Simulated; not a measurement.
**Geometry relaxation of WB2 (part 1 of 2)**

The run: geometry relaxation of WB2 (P6₃/mmc, 12 atoms in the cell). Method and program: DFT, PBE, plane waves, PAW, no spin polarisation.

The structure derives from an entry of the Crystallography Open Database.

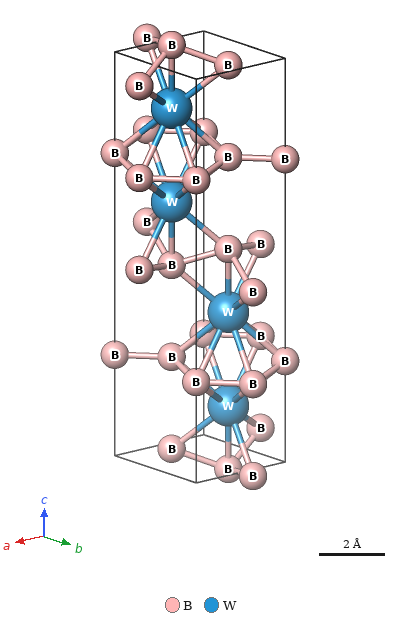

Fig. 1: The structure as given in the input (ball-and-stick view of the cell of the calculation, seen at an oblique angle; bonded neighbours outside the cell are drawn too).

## Input file
```yaml
crystal:
  lattice:
    - [3.0389593439, 0.0, 0.0]
    - [-1.5194796719, 2.6318159929, 0.0]
    - [0.0, 0.0, 14.2710055258]
  atoms:
    - { symbol: B, position: [0.3333333333, 0.6666666667, 0.9776297406] }
    - { symbol: B, position: [0.6666666667, 0.3333333333, 0.4776297406] }
    - { symbol: B, position: [0.3333333333, 0.6666666667, 0.5223702594] }
    - { symbol: B, position: [0.6666666667, 0.3333333333, 0.0223702594] }
    - { symbol: B, position: [0.3333333333, 0.6666666667, 0.75] }
    - { symbol: B, position: [0.6666666667, 0.3333333333, 0.25] }
    - { symbol: B, position: [0.0, 0.0, 0.25] }
    - { symbol: B, position: [0.0, 0.0, 0.75] }
    - { symbol: W, position: [0.3333333333, 0.6666666667, 0.1340469176] }
    - { symbol: W, position: [0.6666666667, 0.3333333333, 0.6340469176] }
    - { symbol: W, position: [0.3333333333, 0.6666666667, 0.3659530824] }
    - { symbol: W, position: [0.6666666667, 0.3333333333, 0.8659530824] }
basis:
  ecutwfc: 420
kpoints:
  mp_grid: { grid: [6, 6, 1] }
hamiltonian:
  xc: pbe
scf:
  occupations: { method: fermi_dirac, width: 0.15 }
output:
  forces: true
  stress: true
  eigenvalues: true
relax:
  adjacent_minimum: "off"
  f_tol: 0.01
  max_steps: 30
  cell: { stress_tol: 0.1, fix: [volume] }
```

Run on 1 thread of AMD EPYC (Zen 3), 189 GiB of memory available, shared host.

Launched with:
```bash
dft run input.yaml --threads 1 --pin off --max-ram 2560MiB --backend cpu --events-out ev --progress --plain --runs-dir out
```

## Log
```
band count auto-derived: 53 (N_el = 80.0; filled up to band 40; 52 by the electrons, moments and atoms)
Engine: dft, x86_64-unknown-linux-gnu
Pseudopotentials: kind: paw
Pseudopotential: B, paw, valence charge 3, recommended cutoff 420 eV (normal), B.paw
Pseudopotential: W, paw, valence charge 14, recommended cutoff 420 eV (normal), W.paw
Functional definition: PBE
  parameter kappa = 0.804
  parameter beta = 0.06672455060314922
  exchange = pbe_x(kappa = kappa, mu = beta*pi^2/3)
  correlation = pbe_c(beta = beta)
Crystal: 12 atoms, lattice volume = 114.139 Å³
Basis set: ecut = 420 eV, 2219 PW (Γ), exchange–correlation on 48×48×192 points (8 copies of the dense FFT grid, shifted against one another)
Bands: 53, of which v1, the nominal top of the filled ones, is band 40 counted from 1 (39 counted from 0)
Symmetry: 24 space group operations
Space group: P63/mmc (ITA 194), of the structure as read, at distance tolerance 4.9e-5 Å
k-points: 7 of 36
Non-local potential: B, projectors of the file, l = 0: 2, l = 1: 2, l = 2: 1
Non-local potential: W, projectors of the file, l = 0: 3, l = 1: 2, l = 2: 2, l = 3: 1
PAW form: soft (Blöchl's): semilocal exchange-correlation on the pseudo side does not see the compensation charge
PAW one-centre angular grid: B, 110 points (default); XC on 64 Gauss nodes
PAW one-centre angular grid: W, 590 points (default); XC on 64 Gauss nodes
Initial density: superposition of atomic densities (neutral atoms: chi_scale 0, normalization atom), corrected by the library's trained network
Initial wavefunctions: pseudopotential atomic-orbital guess
Functional: x = pbe(κ = 0.804, μ = 0.2195149727645171), c = pbe(β = 0.06672455060314922)
SCF iter   1: F=—  HF=-42790.863085 eV  |F-HF|=—  |Δ(HF+E_count)|=         —  Δρ=7.18e-3  dr2=1.59e-1  ethr=1.77e-3  ⟨swp⟩=5.9  Hψ=1500  notcnv=0
preconditioner: auto → Kerker (q_TF=auto, 2.571 Å⁻¹)  [metal: Δε(μ)=0.241 eV  Ē_g=8.574 eV  σ=0.150 eV  W_gap=0.38  n_scr=40 (ndim 8)  ℏωp=24.1 eV  f_vac=0.000  D(μ)=3.29/eV (n_scr^D=10)]
SCF iter   2: F=—  HF=-42790.848275 eV  |F-HF|=—  |Δ(HF+E_count)|=   1.48e-2  Δρ=4.29e-3  dr2=6.92e-2  ethr=1.99e-4  ⟨swp⟩=1.0  Hψ=427  notcnv=0
SCF iter   3: F=—  HF=-42790.837346 eV  |F-HF|=—  |Δ(HF+E_count)|=   1.09e-2  Δρ=6.29e-4  dr2=1.85e-3  ethr=8.65e-5  ⟨swp⟩=2.0  Hψ=470  notcnv=0
SCF iter   4: F=—  HF=-42790.837106 eV  |F-HF|=—  |Δ(HF+E_count)|=   2.40e-4  Δρ=1.57e-4  dr2=3.51e-5  ethr=2.31e-6  ⟨swp⟩=2.0  Hψ=508  notcnv=0
SCF iter   5: F=—  HF=-42790.837079 eV  |F-HF|=—  |Δ(HF+E_count)|=   2.64e-5  Δρ=3.88e-5  dr2=4.69e-6  ethr=4.39e-8  ⟨swp⟩=2.1  Hψ=558  notcnv=0
SCF iter   6: F=—  HF=-42790.837079 eV  |F-HF|=—  |Δ(HF+E_count)|=   5.56e-7  Δρ=1.17e-5  dr2=2.04e-7  ethr=5.87e-9  ⟨swp⟩=2.1  Hψ=489  notcnv=0
SCF iter   7: F=-42790.837079 eV  HF=-42790.837079 eV  |F-HF|=1.13e-9  |Δ(HF+E_count)|=   1.67e-8  Δρ=1.87e-6  dr2=3.62e-9  ethr=1.25e-10  ⟨swp⟩=6.6  Hψ=1387  notcnv=0
SCF 1 converged in 7 iterations: F = -42790.837079 eV  dr2 = 3.62e-9
  greatest PAW one-centre occupation: 1.000 electrons in one spin orbital (limit 2), on the W atom at site 11 (counted from 0), in its partial waves of l = 0
relax step   1: F+E_penalty+E_count = -42790.83707886 eV  Δ(F+E_penalty+E_count) = +0.000e0 eV  max|allowed force component| = 4.977e-2 eV/Å  Δτ_max = 0.0000 Å  P = -8.978 GPa  Ω = 114.139 Å³  fix = [volume]  reactions: volume -8.978 GPa  (7 SCF iters, dr2 threshold 1.00e-7 eV, accepted)
Initial density: handed on by an earlier stage of this run
Initial wavefunctions: those handed on with the density
iter 1 solved again at ethr=4.52e-7 eV; its pass at ethr=3.10e-3 eV (dr2=3.62e-4 eV) is discarded
SCF iter   1: F=—  HF=-42790.838064 eV  |F-HF|=—  |Δ(HF+E_count)|=         —  Δρ=5.71e-4  dr2=4.52e-4  ethr=4.52e-7  ⟨swp⟩=3.0  Hψ=1632  notcnv=0
preconditioner: auto → Kerker (q_TF=auto, 2.571 Å⁻¹)  [metal: Δε(μ)=0.217 eV  Ē_g=8.602 eV  σ=0.150 eV  W_gap=0.34  n_scr=40 (ndim 8)  ℏωp=24.1 eV  f_vac=0.000  D(μ)=3.38/eV (n_scr^D=10)]
SCF iter   2: F=—  HF=-42790.837954 eV  |F-HF|=—  |Δ(HF+E_count)|=   1.11e-4  Δρ=3.29e-4  dr2=1.70e-4  ethr=4.52e-7  ⟨swp⟩=1.0  Hψ=371  notcnv=0
SCF iter   3: F=—  HF=-42790.837901 eV  |F-HF|=—  |Δ(HF+E_count)|=   5.28e-5  Δρ=3.58e-5  dr2=4.28e-6  ethr=2.13e-7  ⟨swp⟩=2.3  Hψ=497  notcnv=0
iter 4 did not close the SCF: its close was put off for the readings that it lacked (scf_convergence_deferred on its scf_iter line)
SCF iter   4: F=-42790.837900 eV  HF=-42790.837900 eV  |F-HF|=4.96e-8  |Δ(HF+E_count)|=   8.78e-7  Δρ=9.37e-6  dr2=9.37e-8  ethr=5.34e-9  ⟨swp⟩=2.1  Hψ=503  notcnv=0
iter 5 did not close the SCF: its close was put off for the readings that it lacked (scf_convergence_deferred on its scf_iter line)
SCF iter   5: F=-42790.837900 eV  HF=-42790.837900 eV  |F-HF|=4.35e-9  |Δ(HF+E_count)|=   1.57e-8  Δρ=1.44e-6  dr2=5.93e-9  ethr=1.17e-10  ⟨swp⟩=2.0  Hψ=542  notcnv=0
SCF iter   6: F=-42790.837900 eV  HF=-42790.837900 eV  |F-HF|=1.31e-10  |Δ(HF+E_count)|=  8.66e-10  Δρ=3.88e-7  dr2=2.93e-10  ethr=7.41e-12  ⟨swp⟩=1.9  Hψ=950  notcnv=0
SCF 2 converged in 6 iterations: F = -42790.837900 eV  dr2 = 2.93e-10
relax step   2: F+E_penalty+E_count = -42790.83790017 eV  Δ(F+E_penalty+E_count) = -8.213e-4 eV  max|allowed force component| = 2.669e-2 eV/Å  Δτ_max = 0.0008 Å  P = -8.843 GPa  Ω = 114.139 Å³  energy of the carried Pulay correction = +9.780e-17 eV  fix = [volume]  reactions: volume -8.843 GPa  (6 SCF iters, dr2 threshold 1.20e-6 eV, accepted)
iter 1 solved again at ethr=4.03e-8 eV; its pass at ethr=3.10e-3 eV (dr2=3.22e-5 eV) is discarded
SCF iter   1: F=—  HF=-42790.838118 eV  |F-HF|=—  |Δ(HF+E_count)|=         —  Δρ=1.66e-4  dr2=3.82e-5  ethr=4.03e-8  ⟨swp⟩=3.0  Hψ=1634  notcnv=0
preconditioner: auto → Kerker (q_TF=auto, 2.571 Å⁻¹)  [metal: Δε(μ)=0.217 eV  Ē_g=8.601 eV  σ=0.150 eV  W_gap=0.34  n_scr=40 (ndim 8)  ℏωp=24.1 eV  f_vac=0.000  D(μ)=3.38/eV (n_scr^D=10)]
SCF iter   2: F=—  HF=-42790.838089 eV  |F-HF|=—  |Δ(HF+E_count)|=   2.84e-5  Δρ=9.50e-5  dr2=1.45e-5  ethr=4.03e-8  ⟨swp⟩=1.0  Hψ=371  notcnv=0
iter 3 did not close the SCF: its close was put off for the readings that it lacked (scf_convergence_deferred on its scf_iter line)
SCF iter   3: F=-42790.838085 eV  HF=-42790.838085 eV  |F-HF|=3.64e-7  |Δ(HF+E_count)|=   4.07e-6  Δρ=1.04e-5  dr2=4.25e-7  ethr=1.81e-8  ⟨swp⟩=2.1  Hψ=476  notcnv=0
iter 4 did not close the SCF: its close was put off for the readings that it lacked (scf_convergence_deferred on its scf_iter line)
SCF iter   4: F=-42790.838085 eV  HF=-42790.838085 eV  |F-HF|=4.32e-9  |Δ(HF+E_count)|=   8.50e-8  Δρ=2.67e-6  dr2=7.91e-9  ethr=5.31e-10  ⟨swp⟩=2.0  Hψ=477  notcnv=0
iter 5 did not close the SCF: its close was put off for the readings that it lacked (scf_convergence_deferred on its scf_iter line)
SCF iter   5: F=-42790.838085 eV  HF=-42790.838085 eV  |F-HF|=4.29e-10  |Δ(HF+E_count)|=   1.45e-9  Δρ=4.32e-7  dr2=5.68e-10  ethr=9.88e-12  ⟨swp⟩=2.0  Hψ=553  notcnv=0
SCF iter   6: F=-42790.838085 eV  HF=-42790.838085 eV  |F-HF|=7.28e-12  |Δ(HF+E_count)|=  9.46e-11  Δρ=1.15e-7  dr2=2.30e-11  ethr=1.00e-12  ⟨swp⟩=1.1  Hψ=863  notcnv=0
SCF 3 converged in 6 iterations: F = -42790.838085 eV  dr2 = 2.30e-11
relax step   3: F+E_penalty+E_count = -42790.83808500 eV  Δ(F+E_penalty+E_count) = -1.848e-4 eV  max|allowed force component| = 6.226e-3 eV/Å  Δτ_max = 0.0003 Å  P = -8.883 GPa  Ω = 114.139 Å³  energy of the carried Pulay correction = +9.780e-17 eV  fix = [volume]  reactions: volume -8.883 GPa  (6 SCF iters, dr2 threshold 4.45e-7 eV, accepted)
Initial wavefunctions: pseudopotential atomic-orbital guess (no wavefunctions were taken with the density)
iter 1 solved again at ethr=3.93e-8 eV; its pass at ethr=3.10e-3 eV (dr2=3.14e-5 eV) is discarded
SCF iter   1: F=—  HF=-42790.838139 eV  |F-HF|=—  |Δ(HF+E_count)|=         —  Δρ=6.34e-6  dr2=5.19e-9  ethr=3.93e-8  ⟨swp⟩=4.0  Hψ=2593  notcnv=0
preconditioner: auto → Kerker (q_TF=auto, 2.571 Å⁻¹)  [metal: Δε(μ)=0.217 eV  Ē_g=8.600 eV  σ=0.150 eV  W_gap=0.34  n_scr=40 (ndim 8)  ℏωp=24.1 eV  f_vac=0.000  D(μ)=3.38/eV (n_scr^D=10)]
SCF iter   2: F=—  HF=-42790.838115 eV  |F-HF|=—  |Δ(HF+E_count)|=   2.42e-5  Δρ=3.49e-6  dr2=1.58e-9  ethr=6.49e-12  ⟨swp⟩=3.4  Hψ=902  notcnv=0
iter 3 did not close the SCF: its close was put off for the readings that it lacked (scf_convergence_deferred on its scf_iter line)
SCF iter   3: F=-42790.838115 eV  HF=-42790.838115 eV  |F-HF|=0.00e0  |Δ(HF+E_count)|=   5.24e-9  Δρ=2.58e-7  dr2=2.00e-11  ethr=1.98e-12  ⟨swp⟩=2.1  Hψ=533  notcnv=0
iter 4 did not close the SCF: its close was put off for the readings that it lacked (scf_convergence_deferred on its scf_iter line)
SCF iter   4: F=-42790.838115 eV  HF=-42790.838115 eV  |F-HF|=2.18e-11  |Δ(HF+E_count)|=  1.46e-11  Δρ=1.00e-7  dr2=3.53e-12  ethr=1.00e-12  ⟨swp⟩=1.0  Hψ=371  notcnv=0
iter 5 did not close the SCF: its close was put off for the readings that it lacked (scf_convergence_deferred on its scf_iter line)
SCF iter   5: F=-42790.838115 eV  HF=-42790.838115 eV  |F-HF|=0.00e0  |Δ(HF+E_count)|=    0.00e0  Δρ=1.29e-8  dr2=2.28e-13  ethr=1.00e-12  ⟨swp⟩=1.0  Hψ=371  notcnv=0
iter 6 did not close the SCF: its close was put off for the readings that it lacked (scf_convergence_deferred on its scf_iter line)
SCF iter   6: F=-42790.838115 eV  HF=-42790.838115 eV  |F-HF|=7.28e-12  |Δ(HF+E_count)|=  7.28e-12  Δρ=3.17e-9  dr2=1.94e-14  ethr=1.00e-12  ⟨swp⟩=1.0  Hψ=371  notcnv=0
SCF iter   7: F=-42790.838115 eV  HF=-42790.838115 eV  |F-HF|=7.28e-12  |Δ(HF+E_count)|=  1.46e-11  Δρ=1.63e-9  dr2=1.45e-15  ethr=1.00e-12  ⟨swp⟩=1.7  Hψ=833  notcnv=0
SCF 4 converged in 7 iterations: F = -42790.838115 eV  dr2 = 1.45e-15
relax step   4: F+E_penalty+E_count = -42790.83811453 eV  Δ(F+E_penalty+E_count) = -2.952e-5 eV  max|allowed force component| = 6.234e-3 eV/Å  Δτ_max = 0.0000 Å  P = -8.884 GPa  Ω = 114.139 Å³  fix = [volume]  reactions: volume -8.884 GPa  stress off target by 6.35e-3 GPa on what of the cell is left free  SCF on the basis re-selected at this cell (its energy is not comparable with the rows above)  (7 SCF iters)
```

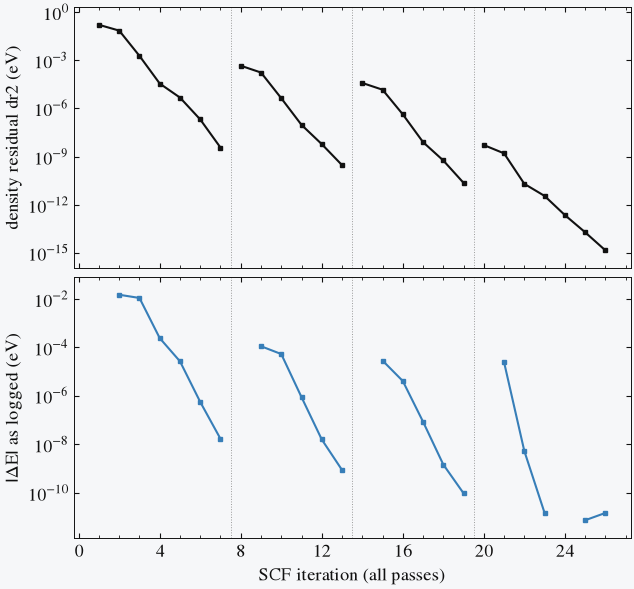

Fig. 2: Convergence of the self-consistent field: density residual dr2 and size of the energy change against the SCF iteration. The dotted lines part the SCF passes of the relaxation: geometry steps, rejected trials and re-solves on a re-selected basis. The passes take 7, 6, 6 and 7 iterations.

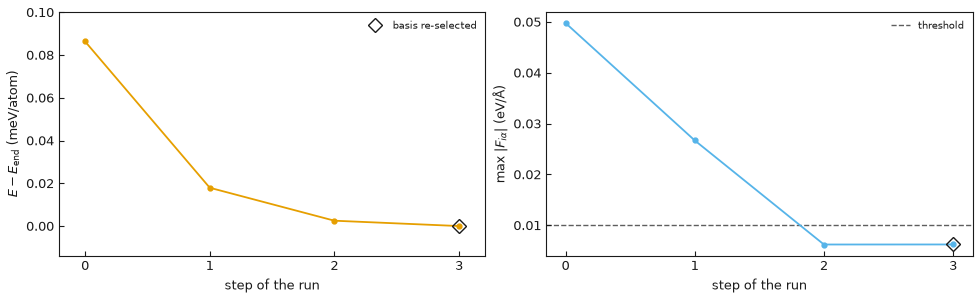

Fig. 3: Progress of the relaxation, step by step (the first geometry is step 0 here and step 1 in the log). The atoms keep their places relative to the cell (all moves are under 0.005 Å). Among the contacts that change: B1–W9 2.232 → 2.227 Å. The space group stays P6_3/mmc (No. 194). The energy falls by 0.1 meV per atom in 2 geometry steps. Largest force component: 0.05 eV/Å at the start, 0.0062 eV/Å at the end. The pressure goes from −8.98 to −8.88 GPa. A last SCF at the same geometry on a re-selected plane-wave basis shifts the energy by next to nothing (0.0 meV per atom). (Atoms are counted from 1 in the order of the input.)

Cost: the PBE fixed-volume relaxation behind this (12 atoms in its input) took 21 s of wall time on one thread of AMD EPYC (Zen 3). The machine was shared, so the time is rough. The program was a development build.
